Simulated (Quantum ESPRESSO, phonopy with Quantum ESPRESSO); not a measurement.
# Be2C (Fm-3m): phonons against volume, part 6 of 8

Aim: how the vibrations of Be2C shift with volume, and the expansion that follows.

Experimental results on record:
- heat capacity C_P per formula unit 43.3 J/mol/K near room temperature (given in “High-Throughput Prediction of Finite-Temperature Properties using the Quasi-Harmonic Approximation”, 2016, arXiv:1603.06924)

Quantum ESPRESSO 7.5; DFT LDA, scalar-relativistic, plane waves, GBRV ultrasoft pseudopotentials.

So far. Step 4 (Ground state at this cell): On a basis chosen for the relaxed cell the pressure is -0.056 GPa, small enough for phonons. Step 5 (Zone-centre response): The Born charges sum to zero within 0.030 e; the rest is removed before use. Acoustic frequencies in this log differ from zero by the error of the sum rule, which ph.x does not impose.

The database entry behind the starting cell differs from later determinations by our own check (0.1 to 0.3 % short, probably kX units), so it need not match the best structure at ambient conditions.

### Step 7. Forces on a displaced cell

One atom (for the harmonic constants) or a pair of atoms (for the cubic ones) is moved by a few hundredths of an ångström; the forces on all atoms give a column of force constants. The threshold is tight because the forces are small.

The input, disp-00001.in:

```
&CONTROL
  calculation = 'scf'
  prefix      = 'x'
  outdir      = './tmp'
  pseudo_dir  = './pseudo'
  tprnfor     = .true.
  disk_io     = 'none'
/
&SYSTEM
  ibrav       = 0
  nat         = 81
  ntyp        = 2
  ecutwfc     = 45.0
  ecutrho     = 270.0
  occupations = 'fixed'
  nbnd        = 164
/
&ELECTRONS
  conv_thr         = 1.0d-11
  mixing_beta      = 0.7
  electron_maxstep = 100
/
ATOMIC_SPECIES
 Be      9.0122  Be.upf
 C      12.0110  C.upf
CELL_PARAMETERS angstrom
     0.000000000    6.404223309    6.404223309
     6.404223309    0.000000000    6.404223309
     6.404223309    6.404223309    0.000000000
ATOMIC_POSITIONS crystal
 Be     0.085541585   0.083333333   0.083333333
 Be     0.416666667   0.083333333   0.083333333
 Be     0.750000000   0.083333333   0.083333333
 Be     0.083333333   0.416666667   0.083333333
 Be     0.416666667   0.416666667   0.083333333
 Be     0.750000000   0.416666667   0.083333333
 Be     0.083333333   0.750000000   0.083333333
 Be     0.416666667   0.750000000   0.083333333
 Be     0.750000000   0.750000000   0.083333333
 Be     0.083333333   0.083333333   0.416666667
 Be     0.416666667   0.083333333   0.416666667
 Be     0.750000000   0.083333333   0.416666667
 Be     0.083333333   0.416666667   0.416666667
 Be     0.416666667   0.416666667   0.416666667
 Be     0.750000000   0.416666667   0.416666667
 Be     0.083333333   0.750000000   0.416666667
 Be     0.416666667   0.750000000   0.416666667
 Be     0.750000000   0.750000000   0.416666667
 Be     0.083333333   0.083333333   0.750000000
 Be     0.416666667   0.083333333   0.750000000
 Be     0.750000000   0.083333333   0.750000000
 Be     0.083333333   0.416666667   0.750000000
 Be     0.416666667   0.416666667   0.750000000
 Be     0.750000000   0.416666667   0.750000000
 Be     0.083333333   0.750000000   0.750000000
 Be     0.416666667   0.750000000   0.750000000
 Be     0.750000000   0.750000000   0.750000000
 Be     0.250000000   0.250000000   0.250000000
 Be     0.583333333   0.250000000   0.250000000
 Be     0.916666667   0.250000000   0.250000000
 Be     0.250000000   0.583333333   0.250000000
 Be     0.583333333   0.583333333   0.250000000
 Be     0.916666667   0.583333333   0.250000000
 Be     0.250000000   0.916666667   0.250000000
 Be     0.583333333   0.916666667   0.250000000
 Be     0.916666667   0.916666667   0.250000000
 Be     0.250000000   0.250000000   0.583333333
 Be     0.583333333   0.250000000   0.583333333
 Be     0.916666667   0.250000000   0.583333333
 Be     0.250000000   0.583333333   0.583333333
 Be     0.583333333   0.583333333   0.583333333
 Be     0.916666667   0.583333333   0.583333333
 Be     0.250000000   0.916666667   0.583333333
 Be     0.583333333   0.916666667   0.583333333
 Be     0.916666667   0.916666667   0.583333333
 Be     0.250000000   0.250000000   0.916666667
 Be     0.583333333   0.250000000   0.916666667
 Be     0.916666667   0.250000000   0.916666667
 Be     0.250000000   0.583333333   0.916666667
 Be     0.583333333   0.583333333   0.916666667
 Be     0.916666667   0.583333333   0.916666667
 Be     0.250000000   0.916666667   0.916666667
 Be     0.583333333   0.916666667   0.916666667
 Be     0.916666667   0.916666667   0.916666667
 C      0.000000000   0.000000000   0.000000000
 C      0.333333333   0.000000000   0.000000000
 C      0.666666667   0.000000000   0.000000000
 C      0.000000000   0.333333333   0.000000000
 C      0.333333333   0.333333333   0.000000000
 C      0.666666667   0.333333333   0.000000000
 C      0.000000000   0.666666667   0.000000000
 C      0.333333333   0.666666667   0.000000000
 C      0.666666667   0.666666667   0.000000000
 C      0.000000000   0.000000000   0.333333333
 C      0.333333333   0.000000000   0.333333333
 C      0.666666667   0.000000000   0.333333333
 C      0.000000000   0.333333333   0.333333333
 C      0.333333333   0.333333333   0.333333333
 C      0.666666667   0.333333333   0.333333333
 C      0.000000000   0.666666667   0.333333333
 C      0.333333333   0.666666667   0.333333333
 C      0.666666667   0.666666667   0.333333333
 C      0.000000000   0.000000000   0.666666667
 C      0.333333333   0.000000000   0.666666667
 C      0.666666667   0.000000000   0.666666667
 C      0.000000000   0.333333333   0.666666667
 C      0.333333333   0.333333333   0.666666667
 C      0.666666667   0.333333333   0.666666667
 C      0.000000000   0.666666667   0.666666667
 C      0.333333333   0.666666667   0.666666667
 C      0.666666667   0.666666667   0.666666667
K_POINTS automatic
 3 3 3 0 0 0
```

The run is started by

```bash
$ OMP_NUM_THREADS=1 mpirun -n 4 pw.x -nk 4 -in disp-00001.in > disp-00001.out
```

The program printed:

```text
[banner, memory and clock lines left out]
Program PWSCF v.7.5

     Message from routine setup:
     using ibrav=0 with symmetry is DISCOURAGED, use correct ibrav instead

     G-vector sticks info

     bravais-lattice index     =            0
     lattice parameter (alat)  =      17.1151  a.u.
     unit-cell volume          =    3545.0797 (a.u.)^3
     number of atoms/cell      =           81
     number of atomic types    =            2
     number of electrons       =       324.00
[...]
atom    1 type  1   force =     0.00019816   -0.00762115   -0.00762115
     atom    2 type  1   force =     0.00012557    0.00052499    0.00052499
     atom    3 type  1   force =    -0.00012618    0.00051927    0.00051927
[...]
atom   80 type  2   force =    -0.00005702    0.00000092    0.00000092
     atom   81 type  2   force =     0.00005708    0.00000035    0.00000035

     Total force =     0.012177     Total SCF correction =     0.000001
     Message from routine punch:
     Nothing written, as per user request (disk_io='none')
[key lines of the parts left out:]
!    total energy              =   -1824.74436287 Ry
convergence has been achieved in  16 iterations
```

Wall time 15 min (4 MPI ranks of Arm Neoverse V2, shared host).

### Step 8. Lattice dynamics at this volume, V/V0 1

This step: DFT LDA, scalar-relativistic, plane waves, GBRV ultrasoft pseudopotentials (phonopy with Quantum ESPRESSO 4.10.0 / 7.5).

The job ended after 15 min (8 threads).

This step gave:

```
point group                              : m-3m
highest frequency                        : 985.8 cm⁻¹
Debye temperature from the second moment : 1228 K
lowest frequency on the path             : 0.1 cm⁻¹
zero-point energy                        : 0.3570 eV/cell
```

Phonopy, LO-TO term from ph.x's tensors. Phonon branches along the path, in cm⁻¹:

```csv
point,branch 1,branch 2,branch 3,branch 4,branch 5,branch 6,branch 7,branch 8,branch 9
Γ,0,0,0,676,676,723,723,723,966
X,427,427,439,661,661,732,732,828,972
U,431,468,515,610,721,738,739,786,909
jump to K,431,468,515,610,721,738,739,786,909
Γ,0,0,0,676,676,723,723,723,966
L,443,443,634,634,637,690,690,824,827
W,398,479,593,593,658,754,754,842,860
X,427,427,439,661,661,732,732,828,972
```

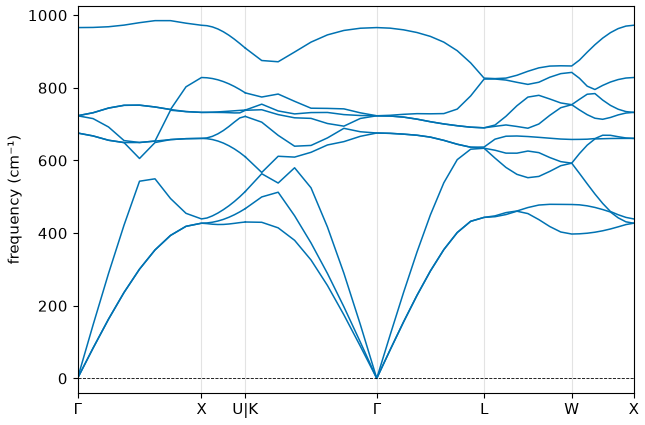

Phonon branches along the path.

Harmonic. Thermo, by row:

```csv
T (K),F_vib (meV/atom),S (J/mol-atom/K),C_V (J/mol-atom/K)
0,119,0,0
50,119,0.02,0.07
100,118.9,0.244,0.892
150,118.7,0.996,3.195
200,117.8,2.339,6.358
250,116.2,4.103,9.523
300,113.5,6.09,12.27
350,109.8,8.155,14.5
400,105.1,10.21,16.28
450,99.25,12.21,17.69
500,92.42,14.14,18.8
550,84.61,15.97,19.7
600,75.88,17.72,20.42
650,66.26,19.38,21.01
700,55.81,20.95,21.5
750,44.56,22.45,21.9
800,32.55,23.88,22.24
850,19.82,25.23,22.52
900,6.41,26.53,22.77
950,-7.66,27.76,22.98
1000,-22.35,28.95,23.16
```

The modes has structure finer than the step of the table below, so its rows give means over 50 cm⁻¹, whole bins alone (the curve runs from -10 to 1025 cm⁻¹). Peaks (cm⁻¹: height): Be 419.8: 0.0166, 478.4: 0.0146, 556.5: 0.00977, 654.2: 0.0182, 738.9: 0.0254, 869.1: 0.0065; C 452.4: 0.00346, 654.2: 0.0188, 712.8: 0.0143, 953.8: 0.00332.

Phonopy on the run's constants, 21x21x21 mesh, Gaussian sigma 7.4 cm⁻¹. Modes against wavenumber; means over each step; values in 1/cm⁻¹/cell:

```csv
wavenumber (cm⁻¹),Be,C
50,3.6e-5,2.1e-5
100,1.3e-4,8.9e-5
150,3.0e-4,1.9e-4
200,5.7e-4,3.6e-4
250,0.00102,6.0e-4
300,0.00169,9.0e-4
350,0.00307,0.00135
400,0.0100,0.00213
450,0.0126,0.00281
500,0.00832,0.00138
550,0.00834,0.00174
600,0.00889,0.00294
650,0.0139,0.0124
700,0.0131,0.0117
750,0.0189,0.00959
800,0.00530,0.00517
850,0.00372,0.00127
900,0.00508,0.00231
950,0.00461,0.00281
1000,4.7e-4,2.3e-4
```

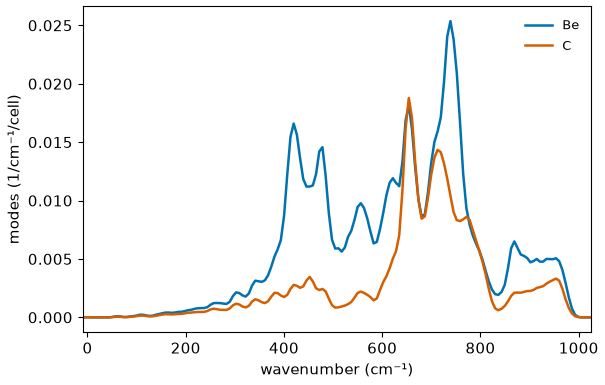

Modes, plotted against wavenumber.

No LO-TO term. The modes at Γ (shares of kinetic energy by element, %):

```csv
mode,frequency (cm⁻¹),symmetry,Be %,C %
1,0.0,T1u,60,40
2,0.0,T1u,60,40
3,0.0,T1u,60,40
4,675.6,T1u,40,60
5,675.6,T1u,40,60
6,675.6,T1u,40,60
7,723.1,T2g,100,0
8,723.1,T2g,100,0
9,723.1,T2g,100,0
```

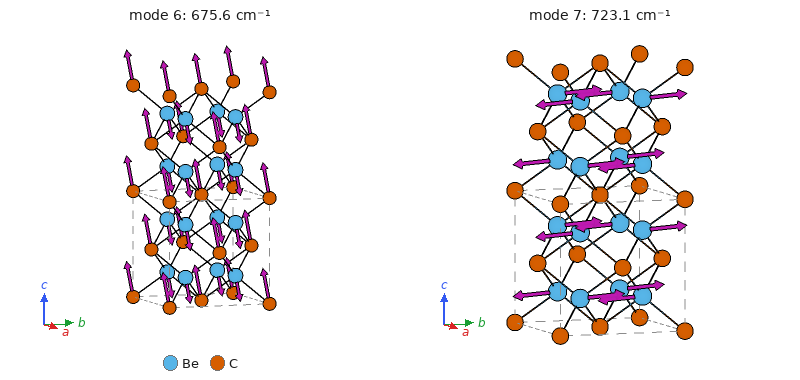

Displacement patterns of modes 6 and 7 at Γ; arrows are exaggerated. 1×1×2 conventional cells are drawn. Some periodic images of atoms are drawn too.

No mode is imaginary beyond numerical noise along the path.

The time given is that of the 2 pw.x runs on displaced cells behind this step.

The supercell is 7.4 Å across at its narrowest and was not tested against a larger one: only its own wavevectors are exact, and acoustic branches between them, with the entropy at low temperature, can be off.

### Step 9. Self-consistent run, V/V0 1.015

A tight ground state at this cell gives the energy of this member; its pressure is the stress at this cutoff, which can carry an offset from the finite basis.

This step: DFT LDA, scalar-relativistic, plane waves, GBRV ultrasoft pseudopotentials (Quantum ESPRESSO 7.5).

System of this step: Be2C. It takes space group Fm-3m (No. 225, cubic). The conventional cell has a = 4.291 Å, b = 4.291 Å, c = 4.291 Å, α = 90.00°, β = 90.00°, γ = 90.00°. Be has 4 C at 1.86 Å nearest. C has 8 Be at 1.86 Å nearest. Farther neighbours are not listed.

The input, scf.in:

```
&CONTROL
  calculation = 'scf'
  prefix      = 'x'
  outdir      = './tmp'
  pseudo_dir  = './pseudo'
  tprnfor     = .true.
  tstress     = .true.
/
&SYSTEM
  ibrav       = 0
  nat         = 3
  ntyp        = 2
  ecutwfc     = 45.0
  ecutrho     = 270.0
  occupations = 'fixed'
  nbnd        = 8
/
&ELECTRONS
  conv_thr         = 1.0d-12
  mixing_beta      = 0.7
  electron_maxstep = 100
/
ATOMIC_SPECIES
 Be      9.0122  Be.upf
 C      12.0110  C.upf
CELL_PARAMETERS angstrom
     0.000000000    2.145361880    2.145361880
     2.145361880    0.000000000    2.145361880
     2.145361880    2.145361880    0.000000000
ATOMIC_POSITIONS crystal
 Be     0.250000000   0.250000000   0.250000000
 Be     0.750000000   0.750000000   0.750000000
 C      0.000000000   0.000000000   0.000000000
K_POINTS automatic
 12 12 12 0 0 0
```

The run is started by

```bash
$ OMP_NUM_THREADS=1 mpirun -n 8 pw.x -nk 8 -in scf.in > scf.out
```

The program printed:

```text
[banner, memory and clock lines left out]
Program PWSCF v.7.5

     Message from routine setup:
     using ibrav=0 with symmetry is DISCOURAGED, use correct ibrav instead

     G-vector sticks info

     bravais-lattice index     =            0
     lattice parameter (alat)  =       5.7334  a.u.
     unit-cell volume          =     133.2687 (a.u.)^3
     number of atoms/cell      =            3
     number of atomic types    =            2
     number of electrons       =        12.00
[...]
atom    3 type  2   force =     0.00000000    0.00000000    0.00000000

     Total force =     0.000000     Total SCF correction =     0.000000

     Computing stress (Cartesian axis) and pressure

          total   stress  (Ry/bohr**3)                   (kbar)     P=      -31.94
  -0.00021713   0.00000000  -0.00000000          -31.94        0.00       -0.00
   0.00000000  -0.00021713  -0.00000000            0.00      -31.94       -0.00
  -0.00000000  -0.00000000  -0.00021713           -0.00       -0.00      -31.94

     XML data file, charge density, pseudopotentials, collected wavefunctions
[key lines of the parts left out:]
!    total energy              =     -67.58295704 Ry
convergence has been achieved in  14 iterations
```

Wall time 2 s (8 MPI ranks); 15 s of CPU time.

At this level the gap is 1.20 eV on the k-mesh of the self-consistent run, which can miss the band edges.

### Step 10. Zone-centre response

In a polar crystal the Born charges and ε∞ give the long-range dipole term that a finite supercell misses. They are those of this k-mesh and were not tested on a denser one; where the gap is small they converge slowly, and the LO modes with them.

The input, ph.in:

```
phonons
&INPUTPH
  prefix = 'x'
  outdir = './tmp'
  fildyn = 'x.dyn'
  tr2_ph = 1.0d-18
  epsil  = .true.
/
0.000000000 0.000000000 0.000000000
```

scf.in is that of step 9.

The run is started by

```bash
$ OMP_NUM_THREADS=1 mpirun -n 8 ph.x -nk 8 -in ph.in > ph.out
```

The program printed:

```text
[banner, memory and clock lines left out]
Program PHONON v.7.5

     ./tmp/x.save/

     IMPORTANT: XC functional enforced from input :
     Exchange-correlation= PZ
                           (   1   1   0   0   0   0   0)
     Any further DFT definition will be discarded
     Please, verify this is what you really want

     G-vector sticks info

     Reading collected, re-writing distributed wavefunctions in ./tmp/

     Number and degeneracy of irreps per q-point
       N         xq(1)         xq(2)         xq(3)   N irreps
[...]
freq (    1) =       0.755092 [THz] =      25.187151 [cm-1]
     freq (    2) =       0.755092 [THz] =      25.187151 [cm-1]
     freq (    3) =       0.755092 [THz] =      25.187151 [cm-1]
[...]
freq (    8) =      21.313242 [THz] =     710.933236 [cm-1]
     freq (    9) =      21.313242 [THz] =     710.933236 [cm-1]
 **************************************************************************

     Mode symmetry, O_h (m-3m)  point group:

     freq (   1-   3) =         25.2  [cm-1]   --> T_1u G_15  G_4- I
     freq (   4-   6) =        658.2  [cm-1]   --> T_1u G_15  G_4- I
     freq (   7-   9) =        710.9  [cm-1]   --> T_2g G_25' G_5+ R
```

It took 25 s on 8 MPI ranks.

ε∞:

```
6.89 0.00 0.00
0.00 6.89 0.00
0.00 0.00 6.89
```

The Born charges sum to zero within 0.030 e; the rest is removed before use. Acoustic frequencies in this log differ from zero by the error of the sum rule, which ph.x does not impose.

### Step 11. Forces on a displaced cell

One atom (for the harmonic constants) or a pair of atoms (for the cubic ones) is moved by a few hundredths of an ångström; the forces on all atoms give a column of force constants. The threshold is tight because the forces are small.

System of this step: Be2C. The cell holds 81 atoms: 54 Be and 27 C. Its edges and angles: a = 9.102 Å, b = 9.102 Å, c = 9.102 Å, α = 60.0°, β = 60.0°, γ = 60.0°. It derives from Be2C, repeated 3×3×3.

disp-00001.in, as its differences from that of step 7:

```diff
@@ -26,7 +26,7 @@
 CELL_PARAMETERS angstrom
-     0.000000000    6.404223309    6.404223309
-     6.404223309    0.000000000    6.404223309
-     6.404223309    6.404223309    0.000000000
+     0.000000000    6.436085641    6.436085641
+     6.436085641    0.000000000    6.436085641
+     6.436085641    6.436085641    0.000000000
 ATOMIC_POSITIONS crystal
- Be     0.085541585   0.083333333   0.083333333
+ Be     0.085530653   0.083333333   0.083333333
  Be     0.416666667   0.083333333   0.083333333
```

The run is started by

```bash
$ OMP_NUM_THREADS=1 mpirun -n 4 pw.x -nk 4 -in disp-00001.in > disp-00001.out
```

The program printed:

```text
[banner, memory and clock lines left out]
Program PWSCF v.7.5

     Message from routine setup:
     using ibrav=0 with symmetry is DISCOURAGED, use correct ibrav instead

     G-vector sticks info

     bravais-lattice index     =            0
     lattice parameter (alat)  =      17.2003  a.u.
     unit-cell volume          =    3598.2558 (a.u.)^3
     number of atoms/cell      =           81
     number of atomic types    =            2
     number of electrons       =       324.00
[...]
atom    1 type  1   force =     0.00018691   -0.00735197   -0.00735197
     atom    2 type  1   force =     0.00012645    0.00051868    0.00051868
     atom    3 type  1   force =    -0.00012705    0.00051293    0.00051293
[...]
atom   80 type  2   force =    -0.00005652    0.00000102    0.00000102
     atom   81 type  2   force =     0.00005663    0.00000047    0.00000047

     Total force =     0.011765     Total SCF correction =     0.000003
     Message from routine punch:
     Nothing written, as per user request (disk_io='none')
[key lines of the parts left out:]
!    total energy              =   -1824.73936930 Ry
convergence has been achieved in  16 iterations
```

Wall time 15 min (4 MPI ranks).

### Step 12. Lattice dynamics at this volume, V/V0 1.015

This step: DFT LDA, scalar-relativistic, plane waves, GBRV ultrasoft pseudopotentials (phonopy with Quantum ESPRESSO 4.10.0 / 7.5).

Run time: 15 min. Hardware: 8 threads; 1.7 h of CPU time.

No mode is imaginary beyond numerical noise along the path. The highest zone-centre mode (no LO–TO term) moved by -1.7 % for a volume change of +1.5 %.

The time given is that of the 2 pw.x runs on displaced cells behind this step.

### Step 13. Self-consistent run, V/V0 0.985

A tight ground state at this cell gives the energy of this member; its pressure is the stress at this cutoff, which can carry an offset from the finite basis.

This step: DFT LDA, scalar-relativistic, plane waves, GBRV ultrasoft pseudopotentials (Quantum ESPRESSO 7.5).

System of this step: Be2C. Symmetry: Fm-3m, No. 225, cubic system. Conventional cell: a = 4.248 Å, b = 4.248 Å, c = 4.248 Å, α = 90.00°, β = 90.00°, γ = 90.00°. Nearest to Be lie 4 C at 1.84 Å. Nearest to C lie 8 Be at 1.84 Å. Farther neighbours are not listed.

scf.in, as its differences from that of step 10:

```diff
@@ -26,5 +26,5 @@
 CELL_PARAMETERS angstrom
-     0.000000000    2.145361880    2.145361880
-     2.145361880    0.000000000    2.145361880
-     2.145361880    2.145361880    0.000000000
+     0.000000000    2.124013580    2.124013580
+     2.124013580    0.000000000    2.124013580
+     2.124013580    2.124013580    0.000000000
 ATOMIC_POSITIONS crystal
```

The run is started by

```bash
$ OMP_NUM_THREADS=1 mpirun -n 8 pw.x -nk 8 -in scf.in > scf.out
```

The program printed:

```text
[banner, memory and clock lines left out]
Program PWSCF v.7.5

     Message from routine setup:
     using ibrav=0 with symmetry is DISCOURAGED, use correct ibrav instead

     G-vector sticks info

     bravais-lattice index     =            0
     lattice parameter (alat)  =       5.6764  a.u.
     unit-cell volume          =     129.3298 (a.u.)^3
     number of atoms/cell      =            3
     number of atomic types    =            2
     number of electrons       =        12.00
[...]
atom    3 type  2   force =    -0.00000000   -0.00000000    0.00000000

     Total force =     0.000000     Total SCF correction =     0.000000

     Computing stress (Cartesian axis) and pressure

          total   stress  (Ry/bohr**3)                   (kbar)     P=       33.00
   0.00022431   0.00000000   0.00000000           33.00        0.00        0.00
   0.00000000   0.00022431   0.00000000            0.00       33.00        0.00
   0.00000000   0.00000000   0.00022431            0.00        0.00       33.00

     XML data file, charge density, pseudopotentials, collected wavefunctions
[key lines of the parts left out:]
!    total energy              =     -67.58289256 Ry
convergence has been achieved in  15 iterations
```

The job ended after 1.9 s (8 MPI ranks; 14 s of CPU time).

The run ends at a pressure of 3.30 GPa.

### Step 14. Born charges and dielectric tensor

In a polar crystal the Born charges and ε∞ give the long-range dipole term that a finite supercell misses. They are those of this k-mesh and were not tested on a denser one; where the gap is small they converge slowly, and the LO modes with them.

ph.in is that of step 10.

scf.in is that of step 13.

The run is started by

```bash
$ OMP_NUM_THREADS=1 mpirun -n 8 ph.x -nk 8 -in ph.in > ph.out
```

The program printed:

```text
[banner, memory and clock lines left out]
Program PHONON v.7.5

     ./tmp/x.save/

     IMPORTANT: XC functional enforced from input :
     Exchange-correlation= PZ
                           (   1   1   0   0   0   0   0)
     Any further DFT definition will be discarded
     Please, verify this is what you really want

     G-vector sticks info

     Reading collected, re-writing distributed wavefunctions in ./tmp/

     Number and degeneracy of irreps per q-point
       N         xq(1)         xq(2)         xq(3)   N irreps
[...]
freq (    1) =      -0.935041 [THz] =     -31.189606 [cm-1]
     freq (    2) =      -0.935041 [THz] =     -31.189606 [cm-1]
     freq (    3) =      -0.935041 [THz] =     -31.189606 [cm-1]
[...]
freq (    8) =      22.029632 [THz] =     734.829425 [cm-1]
     freq (    9) =      22.029632 [THz] =     734.829425 [cm-1]
 **************************************************************************

     Mode symmetry, O_h (m-3m)  point group:

     freq (   1-   3) =        -31.2  [cm-1]   --> T_1u G_15  G_4- I
     freq (   4-   6) =        692.9  [cm-1]   --> T_1u G_15  G_4- I
     freq (   7-   9) =        734.8  [cm-1]   --> T_2g G_25' G_5+ R
```

Run time: 23 s. Hardware: 8 MPI ranks; 3.1 min of CPU time.

The Born charges sum to zero within 0.030 e; the rest is removed before use. Acoustic frequencies in this log differ from zero by the error of the sum rule, which ph.x does not impose.

(Part 6 of 8 ends here.)

[Logs are printed without paths, hosts, clocks, repeated set-up lines and the standing remarks that a program may print on its own settings, such as how far it seeks lower states.]

[Hosts, paths, dates, database ids (printed as entryN), source tags and the programs' standing remarks are cut or masked in the printed files.]

[A step with changed settings may run another functional than the one named; its input shows which.]

[Of the runs on displaced cells, only some may be shown.]
